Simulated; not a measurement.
# C₂H₄ClFSi: molecular dynamics (part 1 of 2)

The run: molecular dynamics of C₂H₄ClFSi, SMILES C=C[SiH](F)Cl. Method and program: RKS r2SCAN/def2-SVP.

The geometry comes from this level: PBE0-D4/def2-TZVP. Figures and captions count atoms from 1; the log counts them from 0 in places.

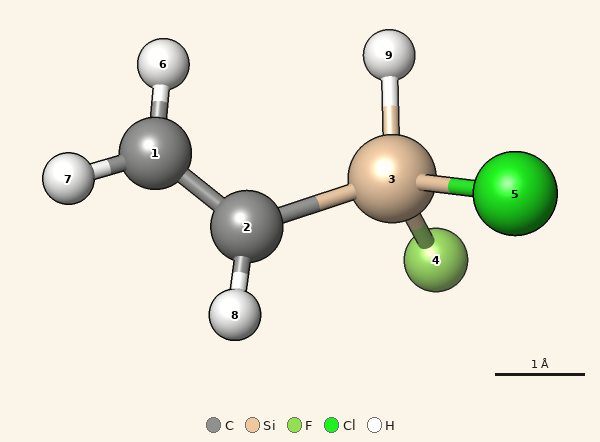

*The starting structure (ball-and-stick view, seen at a tilt; atoms are numbered from 1 in the order of the input).*

Bond lengths as drawn: Cl–Si 2.04 Å, C–C 1.33 Å, C–H 1.09 Å, C–Si 1.84 Å, F–Si 1.59 Å and H–Si 1.48 Å.

**Input file**
```yaml
crystal:
  periodic: [false, false, false]
  atoms:
    - {symbol: C, position_ang: [0.692447, 0.674520, 1.230733]}
    - {symbol: C, position_ang: [0.644160, 0.397662, -0.069930]}
    - {symbol: Si, position_ang: [-0.672987, -0.693622, -0.740428]}
    - {symbol: F, position_ang: [-0.039225, -1.976086, -1.439725]}
    - {symbol: Cl, position_ang: [-1.753507, 0.278529, -2.176645]}
    - {symbol: H, position_ang: [-0.030936, 0.263068, 1.930007]}
    - {symbol: H, position_ang: [1.451349, 1.323330, 1.658003]}
    - {symbol: H, position_ang: [1.385921, 0.834337, -0.734899]}
    - {symbol: H, position_ang: [-1.588625, -1.148037, 0.325685]}
basis:
  gaussian: {orbitals: def2-SVP}
hamiltonian: {xc: {name: r2SCAN}}
md: {timestep: 1 fs, n_steps: 20, ensemble: nve, temperature: 300, initial_velocities: maxwell_boltzmann, seed: 11}
```

Run as:
```bash
dft run in.yaml --threads 4 --pin off --events-out ev --progress --plain --max-ram 10444MiB
```

**What the program printed**
```
Functional definition: r2SCAN
  name "r2SCAN"
  cite "Furness, Kaplan, Ning, Perdew & Sun, J. Phys. Chem. Lett. 11, 8208 (2020) doi:10.1021/acs.jpclett.0c02405"
  cite "Furness, Kaplan, Ning, Perdew & Sun, J. Phys. Chem. Lett. 11, 9248 (2020) doi:10.1021/acs.jpclett.0c03077"
  parent r2scan
  parameter k0 = 0.174
  parameter k1 = 0.065
  parameter a1 = 4.9479
  exchange = r2scan_x(k0 = k0, k1 = k1, a1 = a1)
  correlation = r2scan_c
1087 factors; their error is unknown
mean field evaluation 1: about -25238.7725 eV, gradient 5.0e1 eV
mean field evaluation 2: about -25233.3353 eV, gradient 7.1e1 eV
mean field evaluation 4: about -25244.7160 eV, gradient 4.6e0 eV
mean field evaluation 8: about -25244.6895 eV, gradient 2.2e-1 eV
mean field evaluation 16: about -25244.6896 eV, gradient 4.3e-5 eV
mean field -25244.68955615 eV, -927.7252297233 hartree, gradient 4.3e-5 eV, S^2 0.000000; 0 other end points of the search recorded, 0 dependent functions left out
the calculation of the forces begins
reference -25244.68956462 eV, -927.7252300345 hartree; 28, 28 occupied and 70, 70 virtual orbitals, 1087 factors
md step     0: t =     0.00 fs  T =   300.0 K  F+E_penalty+E_count = -25244.68955615 eV  E_kin = 0.271446 eV  conserved = -25244.41811015 eV  (27 SCF iters)
these checks for a lower state are left out or cut short: starts, cluster_reference, orbital_swaps, neighbouring_geometries, increment
1087 factors; their error is unknown
mean field -25244.68597749 eV, -927.7250982101 hartree, gradient 1.2e-5 eV, S^2 0.000000; 0 other end points of the search recorded, 0 dependent functions left out
[... from here on the field's lines of each further geometry are left out, up to the last ...]
md step     1: t =     1.00 fs  T =   297.0 K  F+E_penalty+E_count = -25244.68597749 eV  E_kin = 0.268701 eV  conserved = -25244.41727697 eV  (32 SCF iters)
md step     2: t =     2.00 fs  T =   278.8 K  F+E_penalty+E_count = -25244.66910857 eV  E_kin = 0.252303 eV  conserved = -25244.41680518 eV  (31 SCF iters)
md step     3: t =     3.00 fs  T =   253.3 K  F+E_penalty+E_count = -25244.64619208 eV  E_kin = 0.229235 eV  conserved = -25244.41695678 eV  (32 SCF iters)
md step     4: t =     4.00 fs  T =   220.5 K  F+E_penalty+E_count = -25244.61628546 eV  E_kin = 0.199505 eV  conserved = -25244.41678016 eV  (33 SCF iters)
md step     5: t =     5.00 fs  T =   184.4 K  F+E_penalty+E_count = -25244.58281373 eV  E_kin = 0.166832 eV  conserved = -25244.41598161 eV  (32 SCF iters)
md step     6: t =     6.00 fs  T =   157.5 K  F+E_penalty+E_count = -25244.55783663 eV  E_kin = 0.142508 eV  conserved = -25244.41532848 eV  (33 SCF iters)
md step     7: t =     7.00 fs  T =   149.9 K  F+E_penalty+E_count = -25244.55119330 eV  E_kin = 0.135667 eV  conserved = -25244.41552646 eV  (31 SCF iters)
md step     8: t =     8.00 fs  T =   158.5 K  F+E_penalty+E_count = -25244.55991815 eV  E_kin = 0.143450 eV  conserved = -25244.41646811 eV  (32 SCF iters)
md step     9: t =     9.00 fs  T =   168.6 K  F+E_penalty+E_count = -25244.56983921 eV  E_kin = 0.152529 eV  conserved = -25244.41731045 eV  (32 SCF iters)
md step    10: t =    10.00 fs  T =   167.1 K  F+E_penalty+E_count = -25244.56838677 eV  E_kin = 0.151181 eV  conserved = -25244.41720550 eV  (32 SCF iters)
md step    11: t =    11.00 fs  T =   155.5 K  F+E_penalty+E_count = -25244.55700445 eV  E_kin = 0.140679 eV  conserved = -25244.41632496 eV  (32 SCF iters)
md step    12: t =    12.00 fs  T =   146.2 K  F+E_penalty+E_count = -25244.54817814 eV  E_kin = 0.132253 eV  conserved = -25244.41592491 eV  (31 SCF iters)
md step    13: t =    13.00 fs  T =   144.7 K  F+E_penalty+E_count = -25244.54754186 eV  E_kin = 0.130956 eV  conserved = -25244.41658574 eV  (33 SCF iters)
md step    14: t =    14.00 fs  T =   142.3 K  F+E_penalty+E_count = -25244.54592965 eV  E_kin = 0.128740 eV  conserved = -25244.41718915 eV  (33 SCF iters)
md step    15: t =    15.00 fs  T =   130.5 K  F+E_penalty+E_count = -25244.53478018 eV  E_kin = 0.118067 eV  conserved = -25244.41671328 eV  (32 SCF iters)
md step    16: t =    16.00 fs  T =   116.2 K  F+E_penalty+E_count = -25244.52080579 eV  E_kin = 0.105141 eV  conserved = -25244.41566483 eV  (28 SCF iters)
md step    17: t =    17.00 fs  T =   115.1 K  F+E_penalty+E_count = -25244.51931479 eV  E_kin = 0.104137 eV  conserved = -25244.41517809 eV  (32 SCF iters)
md step    18: t =    18.00 fs  T =   134.7 K  F+E_penalty+E_count = -25244.53756139 eV  E_kin = 0.121843 eV  conserved = -25244.41571837 eV  (33 SCF iters)
md step    19: t =    19.00 fs  T =   166.5 K  F+E_penalty+E_count = -25244.56742714 eV  E_kin = 0.150657 eV  conserved = -25244.41676995 eV  (33 SCF iters)
the calculation of the forces begins
reference -25244.59305411 eV, -927.7216833388 hartree; 28, 28 occupied and 70, 70 virtual orbitals, 1087 factors
1087 factors; their error is unknown
mean field -25244.59304560 eV, -927.7216830260 hartree, gradient 1.6e-5 eV, S^2 0.000000; 1 other end points of the search recorded, 0 dependent functions left out
the calculation of the forces begins
reference -25244.59305411 eV, -927.7216833388 hartree; 28, 28 occupied and 70, 70 virtual orbitals, 1087 factors
md step    20: t =    20.00 fs  T =   194.1 K  F+E_penalty+E_count = -25244.59304560 eV  E_kin = 0.175665 eV  conserved = -25244.41738021 eV  (29 SCF iters)
```

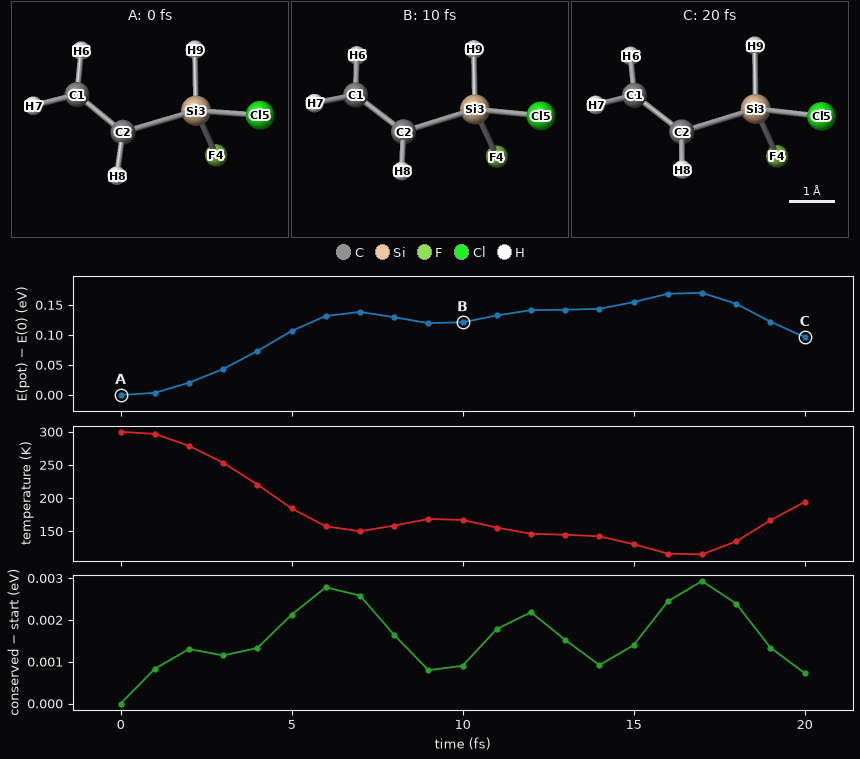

*Frames of the molecular dynamics (ball-and-stick, seen at a tilt) above the curves, on which the letters mark them.*

The trajectory kept here has 21 frames over 20 fs. The temperature starts at 300 K, ranges from 115 to 300 K and averages 147 K over the second half. The potential energy ends 0.097 eV above its first value. The conserved quantity stays within 0.0029 eV. After an unweighted best fit of the last frame on the first, the root-mean-square displacement is 0.15 Å, and H6 has moved furthest (0.27 Å).

```
Total energy: -25244.59305411 eV, -927.7216833388 hartree
Atom 0 at     0.746444     0.670159     1.268242 Å, force     0.506320     0.507901    -0.210364 eV/Å
Atom 1 at     0.656260     0.406350    -0.043159 Å, force    -1.201670    -0.241385    -0.326221 eV/Å
Atom 2 at    -0.695451    -0.698631    -0.703752 Å, force     0.110720    -0.339827    -0.123684 eV/Å
Atom 3 at    -0.036404    -1.987760    -1.466183 Å, force    -0.278645     0.210793     0.333508 eV/Å
Atom 4 at    -1.757252     0.280202    -2.215648 Å, force     0.235457    -0.116627     0.470720 eV/Å
Atom 5 at     0.246002     0.131966     2.074958 Å, force    -0.291666    -0.179813    -0.086565 eV/Å
Atom 6 at     1.371958     1.507736     1.582803 Å, force     0.267017     0.004899     0.286158 eV/Å
Atom 7 at     1.168266     1.033010    -0.785959 Å, force     0.207316     0.034450     0.183162 eV/Å
Atom 8 at    -1.651691    -1.150820     0.389550 Å, force     0.445151     0.119607    -0.526714 eV/Å
Dipole moment:     0.141523     0.246679     0.475889 e Å
```

**Trajectory as extended XYZ (Å, eV, eV/Å), 21 frames, from step=0 to step=20**
```
9
Properties=species:S:1:pos:R:3:forces:R:3 step=0 time_fs=0.0 energy=-25244.68956 temperature=300.0
C     0.6924    0.6745    1.2307    0.0460   0.0923   0.3434
C     0.6442    0.3977   -0.0699   -0.1917  -0.2045  -0.4122
Si   -0.6730   -0.6936   -0.7404   -0.3411   0.5703   0.5782
F    -0.0392   -1.9761   -1.4397    0.4517  -0.8907  -0.4862
Cl   -1.7535    0.2785   -2.1766   -0.2005   0.2116  -0.2975
H    -0.0309    0.2631    1.9300   -0.2429  -0.1327   0.2594
H     1.4513    1.3233    1.6580    0.2639   0.2239   0.1604
H     1.3859    0.8343   -0.7349    0.2642   0.1582  -0.2396
H    -1.5886   -1.1480    0.3257   -0.0496  -0.0283   0.0942
9
Properties=species:S:1:pos:R:3:forces:R:3 step=1 time_fs=1.0 energy=-25244.68598 temperature=297.0
C     0.6960    0.6774    1.2353    0.0612  -0.0839  -0.3655
C     0.6404    0.3889   -0.0732   -0.1406   0.0947   0.4593
Si   -0.6725   -0.6897   -0.7372   -0.6088   0.0720   0.5757
F    -0.0380   -1.9780   -1.4422    0.3239  -0.6731  -0.3560
Cl   -1.7537    0.2783   -2.1787   -0.1681   0.2003  -0.2501
H    -0.0143    0.2381    1.9226   -0.3400  -0.1407   0.4663
H     1.4445    1.3437    1.6569    0.2189   0.1742   0.1349
H     1.3640    0.8460   -0.7287    0.4840   0.2819  -0.5090
H    -1.6017   -1.1495    0.3412    0.1694   0.0746  -0.1555
9
Properties=species:S:1:pos:R:3:forces:R:3 step=2 time_fs=2.0 energy=-25244.66911 temperature=278.8
C     0.6996    0.6803    1.2396    0.0126  -0.2613  -0.8176
C     0.6365    0.3801   -0.0761    0.1143   0.5054   1.0929
Si   -0.6723   -0.6858   -0.7338   -0.8427  -0.4173   0.5085
F    -0.0367   -1.9803   -1.4449    0.1935  -0.4464  -0.2202
Cl   -1.7540    0.2782   -2.1808   -0.1350   0.1876  -0.2005
H    -0.0009    0.2119    1.9197   -0.2797  -0.0570   0.5173
H     1.4398    1.3657    1.6571    0.0913   0.0452   0.0676
H     1.3468    0.8604   -0.7274    0.5003   0.2878  -0.5928
H    -1.6131   -1.1503    0.3551    0.3453   0.1561  -0.3552
9
Properties=species:S:1:pos:R:3:forces:R:3 step=3 time_fs=3.0 energy=-25244.64619 temperature=253.3
C     0.7032    0.6829    1.2432   -0.1171  -0.4624  -1.0081
C     0.6328    0.3718   -0.0781    0.5613   1.0299   1.4257
Si   -0.6723   -0.6820   -0.7302   -1.0186  -0.8701   0.3676
F    -0.0352   -1.9828   -1.4476    0.0657  -0.2199  -0.0842
Cl   -1.7543    0.2781   -2.1830   -0.1014   0.1739  -0.1493
H     0.0099    0.1851    1.9217   -0.0852   0.1212   0.4189
H     1.4359    1.3882    1.6579   -0.0686  -0.1252  -0.0180
H     1.3343    0.8776   -0.7317    0.3065   0.1466  -0.4695
H    -1.6212   -1.1496    0.3657    0.4574   0.2061  -0.4831
9
Properties=species:S:1:pos:R:3:forces:R:3 step=4 time_fs=4.0 energy=-25244.61629 temperature=220.5
C     0.7067    0.6852    1.2460   -0.2916  -0.6774  -1.0203
C     0.6294    0.3643   -0.0790    1.0787   1.5930   1.5161
Si   -0.6727   -0.6785   -0.7265   -1.1183  -1.2624   0.1589
F    -0.0337   -1.9855   -1.4504   -0.0551  -0.0022   0.0472
Cl   -1.7546    0.2780   -2.1852   -0.0677   0.1597  -0.0974
H     0.0198    0.1594    1.9277    0.1585   0.3457   0.2389
H     1.4314    1.4095    1.6585   -0.2053  -0.2862  -0.0954
H     1.3248    0.8961   -0.7406    0.0045  -0.0903  -0.2175
H    -1.6249   -1.1470    0.3717    0.4964   0.2201  -0.5306
9
Properties=species:S:1:pos:R:3:forces:R:3 step=5 time_fs=5.0 energy=-25244.58281 temperature=184.4
C     0.7100    0.6869    1.2480   -0.4562  -0.8741  -0.9543
C     0.6270    0.3581   -0.0787    1.5153   2.0824   1.4660
Si   -0.6735   -0.6755   -0.7227   -1.1250  -1.5738  -0.1045
F    -0.0322   -1.9881   -1.4532   -0.1660   0.1998   0.1701
Cl   -1.7550    0.2780   -2.1874   -0.0345   0.1452  -0.0458
H     0.0312    0.1370    1.9360    0.3598   0.5477   0.0583
H     1.4249    1.4280    1.6583   -0.2783  -0.3939  -0.1446
H     1.3153    0.9138   -0.7515   -0.2746  -0.3300   0.0505
H    -1.6239   -1.1422    0.3726    0.4596   0.1968  -0.4957
```

The run behind this (9 atoms in its input) took 26 s on 4 threads of AMD EPYC 7B13. The host was shared with other jobs. The program was a development build.
